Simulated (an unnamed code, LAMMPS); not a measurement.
# Charge trapping in amorphous 32Ga2O3-68GeO2 (mol %) (69 atoms)

Does an extra electron or hole in amorphous 32Ga2O3-68GeO2 (mol %) (69 atoms) stay spread out, or do the atoms trap it?

Calculated with the unnamed code; Kohn-Sham DFT, r2SCAN, PAW (set soft_1), plane waves.

### Step 1. The starting structure

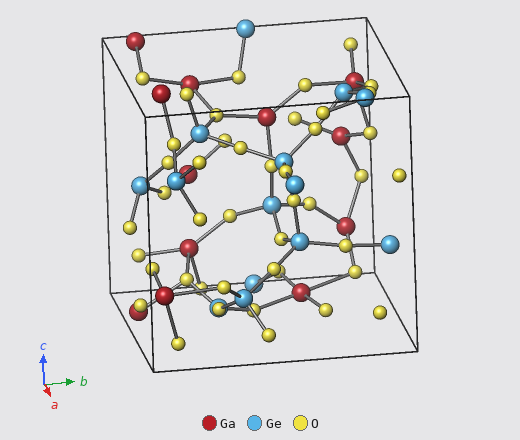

Start, viewed slightly off an axis; gallium red, germanium blue, oxygen yellow. Bonds to atoms that aren't drawn are left out. Some periodic images of atoms are drawn too.

The cell holds 69 atoms: 12 Ga, 13 Ge and 44 O. Its edges and angles: a = 9.971 Å, b = 9.971 Å, c = 9.971 Å, α = 90.0°, β = 90.0°, γ = 90.0°. 69 atoms (12 Fe, 13 Ge, 44 O) placed at random at 3.95 g/cm³, melted at 5000 K for 10 ps at fixed volume with the Morse and Coulomb pair potential with partial charges (Pedone, Malavasi, Menziani, Cormack and Segre, J. Phys. Chem. B 110, 11780 (2006)). Quenched from 5000 K to 300 K at 20 K/ps and fixed volume, held 5 ps, then minimised at fixed cell. Then Fe was replaced by Ga and the cell scaled by 1.006 (the potential has no terms for the new elements, so the cell is a start for a DFT relaxation).

Limits known from the start: The quench rate of 20 K/ps is many orders above laboratory rates, so the cell is likely richer in defects and strain than a real sample. The starting topology of bonds comes from the classical model, and needn't be the one that DFT or experiment would give. Only the Γ point is sampled, in a cell whose shortest periodic width is 10 Å.

### Step 2. Single point at the start

The forces at the start show how far the geometry lies from a minimum of this functional.

Contents of input.yaml:

```yaml
crystal:
  lattice:
    - [9.97147, 0.0, 0.0]
    - [0.0, 9.97147, 0.0]
    - [0.0, 0.0, 9.97147]
  atoms:
    - { symbol: Ga, position: [0.89911, 0.06658, 0.26282] }
    - { symbol: Ga, position: [0.22486, 0.91248, 0.82548] }
    - { symbol: Ga, position: [0.04077, 0.8832, 0.55722] }
    - { symbol: Ga, position: [0.32612, 0.67021, 0.04947] }
    - { symbol: Ga, position: [0.02847, 0.30299, 0.451] }
    - { symbol: Ga, position: [0.14805, 0.30218, 0.83957] }
    - { symbol: Ga, position: [0.26247, 0.57128, 0.72586] }
    - { symbol: Ga, position: [0.35876, 0.04874, 0.03595] }
    - { symbol: Ga, position: [0.03427, 0.11972, 0.98866] }
    - { symbol: Ga, position: [0.17383, 0.27556, 0.20818] }
    - { symbol: Ga, position: [0.67394, 0.11286, 0.98195] }
    - { symbol: Ga, position: [0.11573, 0.87947, 0.22651] }
    - { symbol: Ge, position: [0.57632, 0.63308, 0.32947] }
    - { symbol: Ge, position: [0.56364, 0.97526, 0.28647] }
    - { symbol: Ge, position: [0.97552, 0.56038, 0.68176] }
    - { symbol: Ge, position: [0.86373, 0.12983, 0.69688] }
    - { symbol: Ge, position: [0.56321, 0.81956, 0.89644] }
    - { symbol: Ge, position: [0.30998, 0.07957, 0.5113] }
    - { symbol: Ge, position: [0.78392, 0.38257, 0.19138] }
    - { symbol: Ge, position: [0.45465, 0.28776, 0.7436] }
    - { symbol: Ge, position: [0.89345, 0.84823, 0.97484] }
    - { symbol: Ge, position: [0.01373, 0.54038, 0.99788] }
    - { symbol: Ge, position: [0.63444, 0.5738, 0.66493] }
    - { symbol: Ge, position: [0.24962, 0.5822, 0.37622] }
    - { symbol: Ge, position: [0.47043, 0.33512, 0.06167] }
    - { symbol: O, position: [0.01336, 0.95999, 0.38675] }
    - { symbol: O, position: [0.26428, 0.88608, 0.09371] }
    - { symbol: O, position: [0.22557, 0.11333, 0.90326] }
    - { symbol: O, position: [0.9215, 0.68359, 0.93736] }
    - { symbol: O, position: [0.10854, 0.32508, 0.0269] }
    - { symbol: O, position: [0.04797, 0.7102, 0.64218] }
    - { symbol: O, position: [0.63885, 0.31023, 0.11136] }
    - { symbol: O, position: [0.55515, 0.42419, 0.70772] }
    - { symbol: O, position: [0.60095, 0.61144, 0.5009] }
    - { symbol: O, position: [0.58759, 0.80429, 0.30323] }
    - { symbol: O, position: [0.29553, 0.57883, 0.54383] }
    - { symbol: O, position: [0.19139, 0.18684, 0.4386] }
    - { symbol: O, position: [0.89402, 0.21032, 0.54988] }
    - { symbol: O, position: [0.0428, 0.44379, 0.57604] }
    - { symbol: O, position: [0.41984, 0.01706, 0.38603] }
    - { symbol: O, position: [0.16903, 0.4349, 0.3207] }
    - { symbol: O, position: [0.0659, 0.50014, 0.82731] }
    - { symbol: O, position: [0.88143, 0.45776, 0.07148] }
    - { symbol: O, position: [0.03415, 0.93217, 0.91048] }
    - { symbol: O, position: [0.90425, 0.96656, 0.66326] }
    - { symbol: O, position: [0.53827, 0.02967, 0.11709] }
    - { symbol: O, position: [0.14308, 0.61547, 0.08047] }
    - { symbol: O, position: [0.50599, 0.73358, 0.03142] }
    - { symbol: O, position: [0.10018, 0.0959, 0.17205] }
    - { symbol: O, position: [0.71482, 0.05253, 0.31277] }
    - { symbol: O, position: [0.35518, 0.2354, 0.14523] }
    - { symbol: O, position: [0.85187, 0.11947, 0.05688] }
    - { symbol: O, position: [0.40745, 0.1726, 0.62447] }
    - { symbol: O, position: [0.99026, 0.20005, 0.80283] }
    - { symbol: O, position: [0.80601, 0.55298, 0.6823] }
    - { symbol: O, position: [0.21785, 0.96714, 0.6178] }
    - { symbol: O, position: [0.90831, 0.2905, 0.28116] }
    - { symbol: O, position: [0.5831, 0.70434, 0.76817] }
    - { symbol: O, position: [0.72422, 0.89085, 0.93714] }
    - { symbol: O, position: [0.17506, 0.73559, 0.3456] }
    - { symbol: O, position: [0.29942, 0.37618, 0.76067] }
    - { symbol: O, position: [0.44083, 0.94243, 0.87183] }
    - { symbol: O, position: [0.69224, 0.51414, 0.26782] }
    - { symbol: O, position: [0.72256, 0.14724, 0.79512] }
    - { symbol: O, position: [0.93292, 0.87275, 0.14234] }
    - { symbol: O, position: [0.3939, 0.47833, 0.01686] }
    - { symbol: O, position: [0.27264, 0.71901, 0.84251] }
    - { symbol: O, position: [0.48508, 0.23825, 0.91194] }
    - { symbol: O, position: [0.4076, 0.58926, 0.29142] }
kpoints:
  mp_grid: { grid: [1, 1, 1] }
hamiltonian:
  xc: r2scan
  pseudopotentials: { kind: paw, paw: { folder: soft_1 } }
scf:
  occupations: { method: fixed }
output:
  forces: true
```

Command:

```sh
$ dft run input.yaml --threads 4 --pin off --max-ram 8192MiB --backend cpu --events-out ev --progress --plain --runs-dir out
```

Numbers of over 12 decimals in the logs are rounded to 6 here.

The log of the run:

```text
Engine: dft, aarch64-unknown-linux-gnu
Pseudopotentials: kind: paw
Pseudopotential: Ga, paw, valence charge 13, recommended cutoff 500 eV (meta_gga), soft_1/Ga.paw
Pseudopotential: Ge, paw, valence charge 14, recommended cutoff 500 eV (meta_gga), soft_1/Ge.paw
Pseudopotential: O, paw, valence charge 6, recommended cutoff 500 eV (meta_gga), soft_1/O.paw
[... 6 lines on functional and potentials left out ...]
Crystal: 69 atoms, lattice volume = 991.465 Å³
Basis set: ecut = 500 eV, 25269 PW (Γ), exchange–correlation on 300×300×300 points (64 copies of the dense FFT grid, shifted against one another)
Bands: 370, of which v1, the nominal top of the filled ones, is band 301 counted from 1 (300 counted from 0)
Symmetry: 1 space group operations
Space group: P1 (ITA 1), of the structure as read, at distance tolerance 1.0e-4 Å
k-points: 1
[... 10 lines on functional and potentials left out ...]
Initial density: superposition of atomic densities (chi_scale 0.1, normalization cell, long waves kept (reshape's long-wave potential 0.67 eV rms))
Initial wavefunctions: pseudopotential atomic-orbital guess
Functional: x = r2scan, c = r2scan; τ floored in thin density (d = 2e-4 eV/Å³)
SCF iter   1: F=—  HF=-126453.992122 eV  |F-HF|=—  |Δ(HF+E_count)|=         —  Δρ=1.08e-1  dr2=7.34e1  dr2_τ=5.84e0  ethr=3.10e-3  ⟨swp⟩=5.0  Hψ=1239  notcnv=0  defer=66
preconditioner: auto → Resta (q_TF=auto, 2.511 Å⁻¹)  ε∞=2.9  [insulator: Δε(μ)=1.649 eV  Ē_g=20.975 eV  n_scr=250 (ndim 8)  ℏωp=28.9 eV  f_vac=0.153  ε∞_Penn≈2.9]
SCF iter   2: F=—  HF=-126437.311692 eV  |F-HF|=—  |Δ(HF+E_count)|=    1.67e1  Δρ=4.89e-2  dr2=1.23e1  dr2_τ=8.95e-1  ethr=3.10e-3  ⟨swp⟩=3.0  Hψ=691  notcnv=0  defer=67
SCF iter   3: F=—  HF=-126435.960997 eV  |F-HF|=—  |Δ(HF+E_count)|=    1.35e0  Δρ=1.54e-2  dr2=2.04e0  dr2_τ=1.55e-1  ethr=2.04e-3  ⟨swp⟩=4.0  Hψ=546  notcnv=0  defer=67
SCF iter   4: F=—  HF=-126435.739348 eV  |F-HF|=—  |Δ(HF+E_count)|=   2.22e-1  Δρ=4.25e-3  dr2=1.41e-1  dr2_τ=1.14e-2  ethr=3.39e-4  ⟨swp⟩=2.0  Hψ=605  notcnv=0  defer=67
SCF iter   5: F=—  HF=-126435.805966 eV  |F-HF|=—  |Δ(HF+E_count)|=   6.66e-2  Δρ=2.57e-3  dr2=5.60e-2  dr2_τ=4.83e-3  ethr=2.34e-5  ⟨swp⟩=3.0  Hψ=610  notcnv=0  defer=67
SCF iter   6: F=—  HF=-126435.812057 eV  |F-HF|=—  |Δ(HF+E_count)|=   6.09e-3  Δρ=7.08e-4  dr2=5.51e-3  dr2_τ=4.35e-4  ethr=9.31e-6  ⟨swp⟩=3.0  Hψ=593  notcnv=0  defer=67
SCF iter   7: F=—  HF=-126435.813044 eV  |F-HF|=—  |Δ(HF+E_count)|=   9.87e-4  Δρ=3.21e-4  dr2=1.25e-3  dr2_τ=8.76e-5  ethr=9.15e-7  ⟨swp⟩=2.0  Hψ=609  notcnv=0  defer=67
SCF iter   8: F=—  HF=-126435.814207 eV  |F-HF|=—  |Δ(HF+E_count)|=   1.16e-3  Δρ=1.41e-4  dr2=2.72e-4  dr2_τ=1.70e-5  ethr=2.08e-7  ⟨swp⟩=2.0  Hψ=511  notcnv=0  defer=64
SCF iter   9: F=—  HF=-126435.814636 eV  |F-HF|=—  |Δ(HF+E_count)|=   4.30e-4  Δρ=1.10e-4  dr2=1.18e-4  dr2_τ=1.05e-5  ethr=4.52e-8  ⟨swp⟩=2.0  Hψ=607  notcnv=0  defer=64
SCF iter  10: F=—  HF=-126435.814676 eV  |F-HF|=—  |Δ(HF+E_count)|=   4.00e-5  Δρ=1.98e-5  dr2=4.96e-6  dr2_τ=2.54e-7  ethr=1.95e-8  ⟨swp⟩=2.0  Hψ=606  notcnv=0  defer=64
SCF iter  11: F=—  HF=-126435.813439 eV  |F-HF|=—  |Δ(HF+E_count)|=   1.24e-3  Δρ=1.75e-5  dr2=2.69e-6  dr2_τ=2.07e-7  ethr=8.24e-10  ⟨swp⟩=2.0  Hψ=605  notcnv=0  defer=64
SCF iter  12: F=—  HF=-126435.813442 eV  |F-HF|=—  |Δ(HF+E_count)|=   2.82e-6  Δρ=8.33e-6  dr2=6.15e-7  dr2_τ=6.20e-8  ethr=4.46e-10  ⟨swp⟩=2.0  Hψ=541  notcnv=0  defer=64
SCF iter  13: F=-126435.813443 eV  HF=-126435.813443 eV  |F-HF|=4.91e-8  |Δ(HF+E_count)|=   4.07e-7  Δρ=2.03e-6  dr2=4.53e-8  dr2_τ=3.99e-9  ethr=1.66e-11  ⟨swp⟩=3.0  Hψ=1249  notcnv=0
SCF 1 converged in 13 iterations: F = -126435.813443 eV  dr2 = 4.53e-8
  greatest PAW one-centre occupation: 0.999 electrons in one spin orbital (limit 2), on the Ge atom at site 21 (counted from 0), in its partial waves of l = 2
SCF converged after 13 iterations
Free energy (F): -126435.813443 eV
Harris-Foulkes:  -126435.813443 eV  (|F-HF|=4.91e-8)
Internal energy: -126435.813443 eV  (E = F + TS)
E sigma→0 (E₀):  -126435.813443 eV
Fermi energy:    4.332010 eV
--- Per-component energies (eV) ---
  E_band       = -5035.047064
  E_kinetic    = 9942.796815
  E_local      = -82177.607509  (includes V_loc(G=0)·N_el)
  E_nonlocal   = 4225.808889
  E_hartree    = 39998.299977
  E_xc         = -4590.350467
  E_vxc        = -5976.935040  (∫ρ·V_xc dr)
  E_paw        = -57924.860588  (= ΣΔE_a)
  E_vpaw       = -11417.992438  (= ΣTr[D̂ρ^β])
  E_aug_tail   = 0.012190  (compensation charges beyond the density's cutoff)
  E_vtau       = 372.278798  (kinetic-family band-sum trace: ∫τ·v_τ [+ j·A + Jᵃ·Aᵃ] dr)
  E_ewald      = -35886.555667
  E_core_change = -23.357082  (= ΣΔE_core)
  E_smearing   = -0.000000  (= −TS)
  E_closure    = 0.000000  (closes the sum)
  Σ components = -126435.813443   (vs F -126435.813443, Δ=0.00e0)
--- Forces (eV/Å), atoms counted from 1 ---
  atom   1  Ga    -1.03348789    -0.70395779    -0.76003446
  atom   2  Ga     0.13737168    -0.03043879     0.17081895
  atom   3  Ga    -1.16583336     0.76757623     0.59866455
  atom   4  Ga     0.40700312    -0.18211765    -1.08391216
  atom   5  Ga    -0.68687747     0.36672519     2.19983384
  atom   6  Ga    -0.63517163    -0.36737299     0.53495835
  atom   7  Ga     0.02489243     0.76104812    -1.11684564
  atom   8  Ga    -0.05962934    -0.80514309     0.14739508
  atom   9  Ga    -0.68536378    -0.36866412    -0.38234323
  atom  10  Ga     0.95848723     0.34551164    -1.19461716
  atom  11  Ga     2.00077153    -0.15241386    -0.41044247
  atom  12  Ga    -0.21884932    -0.60772450    -0.08427525
  atom  13  Ge    -0.51686092    -0.48656326     0.62330333
  atom  14  Ge     0.73444680     0.10990976     0.46477125
[...]
atom  68  O      0.96281156    -1.54589603    -0.46168906
  atom  69  O      0.37562636    -0.12415964    -0.87517594
  max |Σ_I F_I| component: 1.60e-4 eV/Å
```

Wall time 35 s (4 threads of Arm Neoverse V2, shared host); peak memory 2.7 GiB; 2.1 min of CPU time.

The column dr2 measures how far the density is from self-consistency, as an energy; F and HF (Harris–Foulkes) agree once it is small.

The r.m.s. force at the start is 0.83 eV/Å.

### Step 3. Relaxation

The atoms are relaxed in the fixed cell, aiming at the force tolerance of the input.

Contents of input.yaml:

```yaml
crystal:
  lattice:
    - [9.97147, 0.0, 0.0]
    - [0.0, 9.97147, 0.0]
    - [0.0, 0.0, 9.97147]
  atoms:
    [... the 69 atom lines of step 2 ...]
kpoints:
  mp_grid: { grid: [1, 1, 1] }
hamiltonian:
  xc: r2scan
  pseudopotentials: { kind: paw, paw: { folder: soft_1 } }
scf:
  occupations: { method: fixed }
output:
  forces: true
relax:
  f_tol: 0.05
  max_steps: 120
```

The log of the run:

```text
[...]
Crystal: 69 atoms, lattice volume = 991.465 Å³
Basis set: ecut = 500 eV, 25269 PW (Γ), exchange–correlation on 300×300×300 points (64 copies of the dense FFT grid, shifted against one another)
Bands: 370, of which v1, the nominal top of the filled ones, is band 301 counted from 1 (300 counted from 0)
Symmetry: 1 space group operations
[...]
k-points: 1
[...]
SCF iter   1: F=—  HF=-126453.992123 eV  |F-HF|=—  |Δ(HF+E_count)|=         —  Δρ=1.08e-1  dr2=7.34e1  dr2_τ=5.84e0  ethr=3.10e-3  ⟨swp⟩=5.0  Hψ=1239  notcnv=0  defer=66
[...]
SCF iter   9: F=—  HF=-126435.813373 eV  |F-HF|=—  |Δ(HF+E_count)|=   4.30e-4  Δρ=1.12e-4  dr2=1.20e-4  dr2_τ=1.07e-5  ethr=4.50e-8  ⟨swp⟩=2.0  Hψ=607  notcnv=0  defer=67
SCF iter  10: F=-126435.813440 eV  HF=-126435.813423 eV  |F-HF|=1.76e-5  |Δ(HF+E_count)|=   4.95e-5  Δρ=1.97e-5  dr2=4.95e-6  dr2_τ=2.40e-7  ethr=1.04e-8  ⟨swp⟩=2.0  Hψ=1177  notcnv=0
SCF 1 converged in 10 iterations: F = -126435.813440 eV  dr2 = 4.95e-6
[...]
relax step   1: F+E_penalty+E_count = -126435.81344038 eV  Δ(F+E_penalty+E_count) = +0.000e0 eV  max|allowed force component| = 2.199e0 eV/Å  Δτ_max = 0.0000 Å  (10 SCF iters, dr2 threshold 6.25e-5 eV, accepted)
[...]
relax step   2: F+E_penalty+E_count = -126438.43638216 eV  Δ(F+E_penalty+E_count) = -2.623e0 eV  max|allowed force component| = 1.100e0 eV/Å  Δτ_max = 0.1325 Å  (7 SCF iters, dr2 threshold 1.00e-4 eV, accepted)
[...]
relax step   3: F+E_penalty+E_count = -126439.31634917 eV  Δ(F+E_penalty+E_count) = -8.800e-1 eV  max|allowed force component| = 5.429e-1 eV/Å  Δτ_max = 0.1158 Å  (7 SCF iters, dr2 threshold 7.56e-5 eV, accepted)
relax step   4: F+E_penalty+E_count = -126440.06343592 eV  Δ(F+E_penalty+E_count) = -7.471e-1 eV  max|allowed force component| = 5.125e-1 eV/Å  Δτ_max = 0.2000 Å  (7 SCF iters, dr2 threshold 7.19e-5 eV, accepted)
relax step   5: F+E_penalty+E_count = -126440.48611722 eV  Δ(F+E_penalty+E_count) = -4.227e-1 eV  max|allowed force component| = 6.469e-1 eV/Å  Δτ_max = 0.1991 Å  (7 SCF iters, dr2 threshold 6.40e-5 eV, accepted)
relax step   6: F+E_penalty+E_count = -126440.98404859 eV  Δ(F+E_penalty+E_count) = -4.979e-1 eV  max|allowed force component| = 3.149e-1 eV/Å  Δτ_max = 0.2000 Å  (7 SCF iters, dr2 threshold 1.00e-4 eV, accepted)
relax step   7: F+E_penalty+E_count = -126441.11291107 eV  Δ(F+E_penalty+E_count) = -1.289e-1 eV  max|allowed force component| = 1.110e0 eV/Å  Δτ_max = 0.1956 Å  (7 SCF iters, dr2 threshold 2.35e-5 eV, accepted)
relax step   8: F+E_penalty+E_count = -126441.40513563 eV  Δ(F+E_penalty+E_count) = -2.922e-1 eV  max|allowed force component| = 4.671e-1 eV/Å  Δτ_max = 0.2000 Å  (7 SCF iters, dr2 threshold 1.00e-4 eV, accepted)
relax step   9: F+E_penalty+E_count = -126441.67854010 eV  Δ(F+E_penalty+E_count) = -2.734e-1 eV  max|allowed force component| = 7.219e-1 eV/Å  Δτ_max = 0.2000 Å  (7 SCF iters, dr2 threshold 3.86e-5 eV, accepted)
relax step  10: F+E_penalty+E_count = -126441.92974270 eV  Δ(F+E_penalty+E_count) = -2.512e-1 eV  max|allowed force component| = 4.624e-1 eV/Å  Δτ_max = 0.1947 Å  (7 SCF iters, dr2 threshold 9.22e-5 eV, accepted)
relax step  11: F+E_penalty+E_count = -126442.19467316 eV  Δ(F+E_penalty+E_count) = -2.649e-1 eV  max|allowed force component| = 4.481e-1 eV/Å  Δτ_max = 0.2000 Å  (7 SCF iters, dr2 threshold 8.77e-5 eV, accepted)
relax step  12: F+E_penalty+E_count = -126442.43408699 eV  Δ(F+E_penalty+E_count) = -2.394e-1 eV  max|allowed force component| = 4.896e-1 eV/Å  Δτ_max = 0.2000 Å  (7 SCF iters, dr2 threshold 8.24e-5 eV, accepted)
relax step  13: F+E_penalty+E_count = -126442.66904478 eV  Δ(F+E_penalty+E_count) = -2.350e-1 eV  max|allowed force component| = 4.253e-1 eV/Å  Δτ_max = 0.1948 Å  (7 SCF iters, dr2 threshold 1.00e-4 eV, accepted)
relax step  14: F+E_penalty+E_count = -126442.88072618 eV  Δ(F+E_penalty+E_count) = -2.117e-1 eV  max|allowed force component| = 1.948e-1 eV/Å  Δτ_max = 0.2000 Å  (7 SCF iters, dr2 threshold 1.00e-4 eV, accepted)
relax step  15: F+E_penalty+E_count = -126442.99284346 eV  Δ(F+E_penalty+E_count) = -1.121e-1 eV  max|allowed force component| = 2.893e-1 eV/Å  Δτ_max = 0.2000 Å  (8 SCF iters, dr2 threshold 7.95e-6 eV, accepted)
relax step  16: F+E_penalty+E_count = -126442.97789704 eV  Δ(F+E_penalty+E_count) = +1.495e-2 eV  max|allowed force component| = 3.621e-1 eV/Å  Δτ_max = 0.0873 Å  (7 SCF iters, dr2 threshold 1.76e-5 eV, rejected (line search))
relax step  17: F+E_penalty+E_count = -126443.01553998 eV  Δ(F+E_penalty+E_count) = -2.270e-2 eV  max|allowed force component| = 1.275e-1 eV/Å  Δτ_max = 0.0436 Å  (10 SCF iters, accepted)
relax step  18: F+E_penalty+E_count = -126443.03155994 eV  Δ(F+E_penalty+E_count) = -1.602e-2 eV  max|allowed force component| = 4.570e-2 eV/Å  Δτ_max = 0.1000 Å  (8 SCF iters, dr2 threshold 3.15e-6 eV, accepted)
[...]
relax step  19: F+E_penalty+E_count = -126443.03156056 eV  Δ(F+E_penalty+E_count) = -6.180e-7 eV  max|allowed force component| = 4.564e-2 eV/Å  Δτ_max = 0.0000 Å  (3 SCF iters, accepted)
[...]
SCF iter   2: F=-126443.031561 eV  HF=-126443.031561 eV  |F-HF|=3.80e-8  |Δ(HF+E_count)|=   3.73e-8  Δρ=1.28e-6  dr2=2.62e-8  dr2_τ=4.46e-10  ethr=9.04e-12  ⟨swp⟩=3.0  Hψ=787  notcnv=0
SCF 20 converged in 2 iterations: F = -126443.031561 eV  dr2 = 2.62e-8
SCF converged after 2 iterations
Free energy (F): -126443.031561 eV
[...]
Internal energy: -126443.031561 eV  (E = F + TS)
E sigma→0 (E₀):  -126443.031561 eV
Fermi energy:    3.822381 eV
[...]
Σ components = -126443.031561   (vs F -126443.031561, Δ=0.00e0)
--- Forces (eV/Å), atoms counted from 1 ---
  atom   1  Ga     0.01191197    -0.03190463     0.03941232
  atom   2  Ga    -0.00006332    -0.03637642    -0.02958265
  atom   3  Ga    -0.02304013     0.00173522    -0.02568107
  atom   4  Ga    -0.00754590    -0.02764710     0.01052823
[...]
atom  69  O     -0.00604466     0.00041830     0.01541935
  max |Σ_I F_I| component: 1.69e-4 eV/Å
--- Relaxed structure (19 steps of the walk, 18 accepted, 0 SCFs on fresh bases) ---
  F+E_penalty+E_count = -126443.03156056 eV   max|allowed force component| = 4.564e-2 eV/Å
  atoms:
    - { symbol: Ga, position: [0.870674, -0.011921, 0.260820] }
    - { symbol: Ga, position: [0.320758, 0.912823, 0.779143] }
    - { symbol: Ga, position: [0.051172, 0.903623, 0.545613] }
    - { symbol: Ga, position: [0.315422, 0.656382, 0.00327436] }
[...]
- { symbol: O, position: [0.410638, 0.556177, 0.304964] }
```

Elapsed: 6.6 min, on 4 threads; peak memory 2.7 GiB; 26 min of CPU time.

The relaxation converged after 19 steps, 7.22 eV below its start, with a largest force component of 0.046 eV/Å.

(Continued in part 2 of 4.)

[Logs are printed without paths, hosts, clocks, repeated set-up lines and the standing remarks that a program may print on its own settings, such as how far it seeks lower states.]

[Hosts, paths, dates, database ids (printed as entryN), source tags and the programs' standing remarks are cut or masked in the printed files.]
